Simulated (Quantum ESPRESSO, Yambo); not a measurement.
A series of runs on WSe2 (P6_3/mmc).

The database entry behind the starting cell differs from later determinations by our own check (a about 0.2 % long), so it need not match the best structure at ambient conditions.

The structure is hexagonal, space group P6_3/mmc (No. 194). Conventional cell: a = 3.290 Å, b = 3.290 Å, c = 12.970 Å, α = 90.00°, β = 90.00°, γ = 120.00°. Nearest to W lie 6 Se at 2.53 Å. Se has 3 W at 2.53 Å nearest. Farther neighbours and most contacts between anions are not listed.

```xyz
6
Lattice="3.2900 0.0000 0.0000 -1.6450 2.8492 0.0000 0.0000 0.0000 12.9700" Properties=species:S:1:pos:R:3 pbc="T T T"
W     0.0000    1.8995    3.2425
W     1.6450    0.9497    9.7275
Se    0.0000    1.8995    8.0544
Se    1.6450    0.9497    1.5694
Se    0.0000    1.8995   11.4006
Se    1.6450    0.9497    4.9156
```

The cell and positions come from the Crystallography Open Database and are kept as given unless a step says otherwise. Spin-orbit coupling is left out unless a run names it.

G0W0 on PBE (6×6×1 mesh, Godby-Needs plasmon pole) with the screening cutoff raised and the other setting held. Program: Yambo 5.3.0.

```tsv
run	1000 × cutoff^(−3/2) (eV^(−3/2))	G0W0 gap (eV)
121 bands, screening to 190.5 eV	0.3803	1.197
121 bands, screening to 149.7 eV	0.546	1.192
121 bands, screening to 61.2 eV	2.089	1.119
121 bands, screening to 40.8 eV	3.837	1.121
```

**Question.** Fit the values against 1000 × cutoff^(−3/2) by a straight line and predict the withheld run, 121 bands, screening to 122.5 eV (1000 × cutoff^(−3/2) = 0.7376). How good is the prediction?

Least squares: the means are x = 1.713 and y = 1.157 eV; Σ(x − x̄)(y − ȳ) = -0.1849 and Σ(x − x̄)² = 7.791, so the slope is -0.02373.

G0W0: 1.198 −0.0237 x eV, with an r.m.s. residual of 0.017 eV. It predicts 1.180 eV; the run gave 1.185 eV, a miss of +0.005 eV, 6 % of the range of the series. The miss is well under the scatter of the fit, which is partly luck.

With all rows in place the slope between neighbours lies between -0.04904 and +0.001416, so the series is no line and its intercept is not to be trusted.

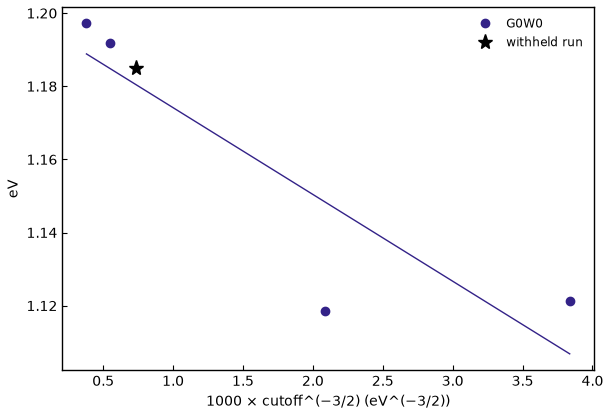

The fit and the withheld run.

Bands and cutoff are coupled, so one setting never gives the basis limit.

Limits: not at the basis limit; no spin-orbit coupling; coarse k mesh.

Measured cost of this study's runs, whether or not they are used above (PBE, WSe2, 6 atoms, cutoff 104 Ry), on shared hosts:

| program | run | k-mesh | bands | hardware | wall time |
| --- | --- | --- | --- | --- | --- |
| Quantum ESPRESSO's pw.x | SCF | 6×6×2 | – | 8 MPI ranks of Arm Neoverse V2 | 54 s |
| Quantum ESPRESSO's pw.x | states at fixed density | 6×6×1 | 297 | 8 MPI ranks of Arm Neoverse V2 | 79 s |

Each time is that of one step. Some steps read the files of earlier runs, which need not all be listed here.

[Paths, hosts, dates, memory and timing lines, banners, echoed tables and standing remarks are left out of the program output.]

[Logs are printed without paths, hosts, clocks, repeated set-up lines and the standing remarks that a program may print on its own settings, such as how far it seeks lower states.]

[Runs of the session that timed out or met a known fault of the program may be left out.]

[Hosts, paths, dates, database ids (printed as entryN), source tags and the programs' standing remarks are cut or masked in the printed files.]

[This study's Quantum ESPRESSO runs used version 7.5.]
